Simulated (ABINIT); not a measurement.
# WN2 (P-6m2): G0W0 in ABINIT against the wavefunction cutoff in GW, part 2 of 2

Wanted: the cheapest wavefunction cutoff in GW that holds the gap of WN2 (P-6m2).

ABINIT 10.8.3; LDA and many-body steps on it, plane waves. Known limits of the many-body steps: not at the basis limit; no spin-orbit coupling; coarse k mesh.

So far. Step 2 (Screening, 3×3×4 mesh, 23 bands, screening to 106.1 eV): Local fields lower ε∞ by 7 %. On a Γ-centred mesh this coarse the value itself is usually too large, while a short band sum pulls it down. Step 5 (18 Ha): The gap on the mesh goes from 1.26 eV to 1.80 eV, a correction of +0.54 eV.

## Step 6: Screening, 3×3×4 mesh, 23 bands, screening to 106.1 eV

This step: RPA screening on LDA, plane waves, norm-conserving pseudopotentials.

run.abi reads:

```
acell 3*1.0 Angstrom
rprim 
  2.916411721865 -0.000000000017 0.000000000000
  -1.458205860918 2.525686639039 0.000000000000
  0.000000000000 0.000000000000 3.901108730000
ntypat 2
znucl 74 7
natom 3
typat 1 2 2
xred 
  0.666666666667 0.333333333333 0.500000000000
  0.000000000000 -0.000000000000 0.818249040000
  0.000000000000 -0.000000000000 0.181750960000
pp_dirpath "pseudos"
pseudos "W.upf, N.upf"
ecut 36
ngkpt 3 3 4
nshiftk 1
shiftk 0 0 0
kptopt 1
chksymbreak 0
istwfk *1
occopt 1
irdwfk 1
optdriver 3
nband 23
ecuteps 3.9
inclvkb 2
awtr 1
symchi 1
ecutwfn 27
indata_prefix "in"
outdata_prefix "out"
tmpdata_prefix "tmp"
```

Started as:

```console
$ OMP_NUM_THREADS=1 mpirun -n 4 abinit run.abi > log
```

Log:

```text
.Version 10.8.3 of ABINIT. v10.8.2 released Aug 2026.

 Symmetries : space group P-6 m 2 (#187); Bravais hP (primitive hexag.)
[... echo of the input left out ...]
== DATASET  1 ==================================================================
-   mpi_nproc: 4, omp_nthreads: 1 (-1 if OMP is not activated)

--- !DatasetInfo
iteration_state: {dtset: 1, }
dimensions: {natom: 3, nkpt: 9, mband: 23, nsppol: 1, nspinor: 1, nspden: 1, mpw: 1326, }
cutoff_energies: {ecut:  27.0, pawecutdg:  -1.0, }
[...]
--------------------------------------------------------------------------------
[... chi0 elements left out ...]
 For q-point:  0.000010 0.000020 0.000030
  dielectric constant =  17.0619
  dielectric constant without local fields =  18.3862

  Average fulfillment of the sum rule on Im[epsilon] for q-point    1 :     25.88  [%]
[... wings left out ...]
  q-point number  2        q = ( 0.333333, 0.000000, 0.000000) [r.l.u.]
--------------------------------------------------------------------------------
[... chi0 elements left out ...]
  Average fulfillment of the sum rule on Im[epsilon] for q-point    2 :     43.52  [%]

 [... 7 further q-points ...]
```

It took 3 s on 4 MPI ranks of Arm Neoverse V1, shared host; peak memory 0.24 GiB; 12 s of CPU time.

Numbers from this step:

```yaml
eps_infinity_with_local_fields_on_this_mesh_along_the_program_s_q_direction: 17.06
the_same_without_local_fields: 18.39
plasma_frequency: 33.94 eV
plane_waves_in_the_screening_matrix: 73
```

## Step 7: 27 Ha

This step: G0W0 on LDA, plane waves, norm-conserving pseudopotentials.

Edit run.abi of step 6 so:

```diff
@@ -24,8 +24,19 @@
 irdwfk 1
-optdriver 3
+optdriver 4
 nband 23
+gwcalctyp 0
+ecutsigx 27
+symsigma 1
+nkptgw 3
+kptgw 
+  0.3333333333 0.3333333333 0.5000000000
+  0.3333333333 0.3333333333 0.0000000000
+  0.0000000000 0.0000000000 0.0000000000
+bdgw 
+  11 14
+  11 14
+  10 14
 ecuteps 3.9
-inclvkb 2
-awtr 1
-symchi 1
+irdscr 1
+ppmodel 1
 ecutwfn 27
```

Log:

```text
.Version 10.8.3 of ABINIT. v10.8.2 released Aug 2026.

 Symmetries : space group P-6 m 2 (#187); Bravais hP (primitive hexag.)
[... echo of the input left out ...]
== DATASET  1 ==================================================================
-   mpi_nproc: 4, omp_nthreads: 1 (-1 if OMP is not activated)

--- !DatasetInfo
iteration_state: {dtset: 1, }
dimensions: {natom: 3, nkpt: 9, mband: 23, nsppol: 1, nspinor: 1, nspden: 1, mpw: 1326, }
cutoff_energies: {ecut:  27.0, pawecutdg:  -1.0, }
[...]
Band     E0 <VxcDFT>   SigX SigC(E0)      Z dSigC/dE  Sig(E)    E-E0       E
[...]
13  15.556 -17.598 -12.715  -2.436   0.814  -0.228 -15.604   1.993  17.550
       14  15.556 -17.598 -12.715  -2.436   0.814  -0.228 -15.604   1.993  17.550

== END DATASET(S) ==============================================================
================================================================================

 -outvars: echo values of variables after computation  --------
           etotal      0.0000000000E+00
            nband          23
             nkpt           9
          spgroup         187
 [... the other variables as echoed above ...]

 Calculation completed.
```

Run time: 2.7 s. Hardware: 4 MPI ranks; peak memory 0.09 GiB; 10 s of CPU time.

Numbers from this step:

```
G0W0 gap on the points computed              : 1.806 eV
starting gap on the mesh                     : 1.260 eV
k of the valence top                         : 0.3333, 0.3333, 0.5
k of the conduction bottom                   : 0.3333, 0.3333, 0
least direct G0W0 gap on the computed points : 2.048 eV
```

Against the run before, the gap moves by +0.006 eV.

## Step 8: Screening, 3×3×4 mesh, 23 bands, screening to 106.1 eV

This step: RPA screening on LDA, plane waves, norm-conserving pseudopotentials.

Edit run.abi of step 7 so:

```diff
@@ -24,20 +24,8 @@
 irdwfk 1
-optdriver 4
+optdriver 3
 nband 23
-gwcalctyp 0
-ecutsigx 27
-symsigma 1
-nkptgw 3
-kptgw 
-  0.3333333333 0.3333333333 0.5000000000
-  0.3333333333 0.3333333333 0.0000000000
-  0.0000000000 0.0000000000 0.0000000000
-bdgw 
-  11 14
-  11 14
-  10 14
 ecuteps 3.9
-irdscr 1
-ppmodel 1
-ecutwfn 27
+inclvkb 2
+awtr 1
+symchi 1
 indata_prefix "in"
```

Log:

```text
.Version 10.8.3 of ABINIT. v10.8.2 released Aug 2026.

 Symmetries : space group P-6 m 2 (#187); Bravais hP (primitive hexag.)
[... echo of the input left out ...]
== DATASET  1 ==================================================================
-   mpi_nproc: 4, omp_nthreads: 1 (-1 if OMP is not activated)

--- !DatasetInfo
iteration_state: {dtset: 1, }
dimensions: {natom: 3, nkpt: 9, mband: 23, nsppol: 1, nspinor: 1, nspden: 1, mpw: 2041, }
cutoff_energies: {ecut:  36.0, pawecutdg:  -1.0, }
[...]
--------------------------------------------------------------------------------
[... chi0 elements left out ...]
 For q-point:  0.000010 0.000020 0.000030
  dielectric constant =  17.0825
  dielectric constant without local fields =  18.4097

  Average fulfillment of the sum rule on Im[epsilon] for q-point    1 :     25.88  [%]
[... wings left out ...]
  q-point number  2        q = ( 0.333333, 0.000000, 0.000000) [r.l.u.]
--------------------------------------------------------------------------------
[... chi0 elements left out ...]
  Average fulfillment of the sum rule on Im[epsilon] for q-point    2 :     43.52  [%]

 [... 7 further q-points ...]
```

The job ended after 3.6 s (4 MPI ranks; peak memory 0.37 GiB; 14 s of CPU time).

This step gave:

```yaml
eps_infinity_with_local_fields_on_this_mesh_along_the_program_s_q_direction: 17.08
the_same_without_local_fields: 18.41
plasma_frequency: 33.94 eV
plane_waves_in_the_screening_matrix: 73
```

## Step 9: 36 Ha

This step: G0W0 on LDA, plane waves, norm-conserving pseudopotentials.

Edit run.abi of step 8 so:

```diff
@@ -24,8 +24,19 @@
 irdwfk 1
-optdriver 3
+optdriver 4
 nband 23
+gwcalctyp 0
+ecutsigx 36
+symsigma 1
+nkptgw 3
+kptgw 
+  0.3333333333 0.3333333333 0.5000000000
+  0.3333333333 0.3333333333 0.0000000000
+  0.0000000000 0.0000000000 0.0000000000
+bdgw 
+  11 14
+  11 14
+  10 14
 ecuteps 3.9
-inclvkb 2
-awtr 1
-symchi 1
+irdscr 1
+ppmodel 1
 indata_prefix "in"
```

Log:

```text
.Version 10.8.3 of ABINIT. v10.8.2 released Aug 2026.

 Symmetries : space group P-6 m 2 (#187); Bravais hP (primitive hexag.)
[... echo of the input left out ...]
== DATASET  1 ==================================================================
-   mpi_nproc: 4, omp_nthreads: 1 (-1 if OMP is not activated)

--- !DatasetInfo
iteration_state: {dtset: 1, }
dimensions: {natom: 3, nkpt: 9, mband: 23, nsppol: 1, nspinor: 1, nspden: 1, mpw: 2041, }
cutoff_energies: {ecut:  36.0, pawecutdg:  -1.0, }
[...]
Band     E0 <VxcDFT>   SigX SigC(E0)      Z dSigC/dE  Sig(E)    E-E0       E
[...]
13  15.556 -17.597 -12.717  -2.436   0.814  -0.228 -15.606   1.990  17.547
       14  15.556 -17.597 -12.717  -2.436   0.814  -0.228 -15.606   1.990  17.547

== END DATASET(S) ==============================================================
================================================================================

 -outvars: echo values of variables after computation  --------
           etotal      0.0000000000E+00
            nband          23
             nkpt           9
          spgroup         187
 [... the other variables as echoed above ...]

 Calculation completed.
```

The job ended after 2.9 s (4 MPI ranks; peak memory 0.09 GiB; 11 s of CPU time).

Numbers from this step:

| Property | Result |
| --- | --- |
| G0W0 gap on the points computed | 1.808 eV |
| starting gap on the mesh | 1.260 eV |
| k of the valence top | 0.3333, 0.3333, 0.5 |
| k of the conduction bottom | 0.3333, 0.3333, 0 |
| least direct G0W0 gap on the computed points | 2.052 eV |

Against the run before, the gap moves by +0.002 eV.

## Step 10: Side by side

Times are wall times on 4 MPI ranks of Arm Neoverse V1, shared host, good to a factor of about two. A run's time includes the screening step that it read.

| run | mesh | bands | screening cutoff (eV) | DFT gap (eV) | gap on the mesh (eV) | direct (eV) | ε∞ used | time |
| --- | --- | --- | --- | --- | --- | --- | --- | --- |
| 10.8 Ha | 3×3×4 | 23 | 106.1 | 1.260 | 1.794 | 2.008 | 17.18 | 5 s |
| 18 Ha | 3×3×4 | 23 | 106.1 | 1.260 | 1.800 | 2.037 | 17.10 | 5.4 s |
| 27 Ha | 3×3×4 | 23 | 106.1 | 1.260 | 1.806 | 2.048 | 17.06 | 5.7 s |
| 36 Ha | 3×3×4 | 23 | 106.1 | 1.260 | 1.808 | 2.052 | 17.08 | 6.5 s |

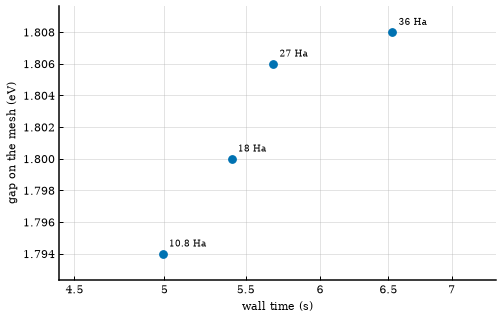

Result against wall time.

## Step 11: Results

```
10.8 Ha      : 1.794 eV
18 Ha        : 1.800 eV
27 Ha        : 1.806 eV
36 Ha        : 1.808 eV
known limits : not at the basis limit; no spin-orbit coupling; coarse k mesh
```

The setting moved: wavefunction cutoff in GW. From 10.8 Ha to 36 Ha the gap moves by +0.01 eV. It holds to 0.03 eV from 10.8 Ha on. Bands and screening cutoff are coupled, so a series along one setting does not show full convergence. The exchange cutoff follows the wavefunction cutoff here. Bands and cutoff are finite, so the gap is not at the basis limit. The miss can reach some tenths of an eV and take either sign; the mesh is an error of its own. In the G0W0 runs levels were corrected at 3 k points alone, so a gap called «on the mesh» is the least over those, and an edge elsewhere would be missed. The 3×3×4 mesh is coarse for this cell, which bears on the long-range parts of exchange and screening. The many-body steps are scalar-relativistic: spin-orbit coupling is not in them.

[Paths, hosts, dates, memory and timing lines, banners, echoed tables and standing remarks are left out of the program output.]

[Logs are printed without paths, hosts, clocks, repeated set-up lines and the standing remarks that a program may print on its own settings, such as how far it seeks lower states.]

[Runs of the session that timed out or met a known fault of the program may be left out.]

[Hosts, paths, dates, database ids (printed as entryN), source tags and the programs' standing remarks are cut or masked in the printed files.]

[G0W0 gaps are taken among the corrected bands and points alone; a level outside them can change the order at an edge.]

[Where the unnamed code stands beside ABINIT at settings called matched, ABINIT's density can come from a denser mesh and the files from another edition; pairs whose starting gaps differed by over 0.03 eV were left out, so agreement reads better than it is.]
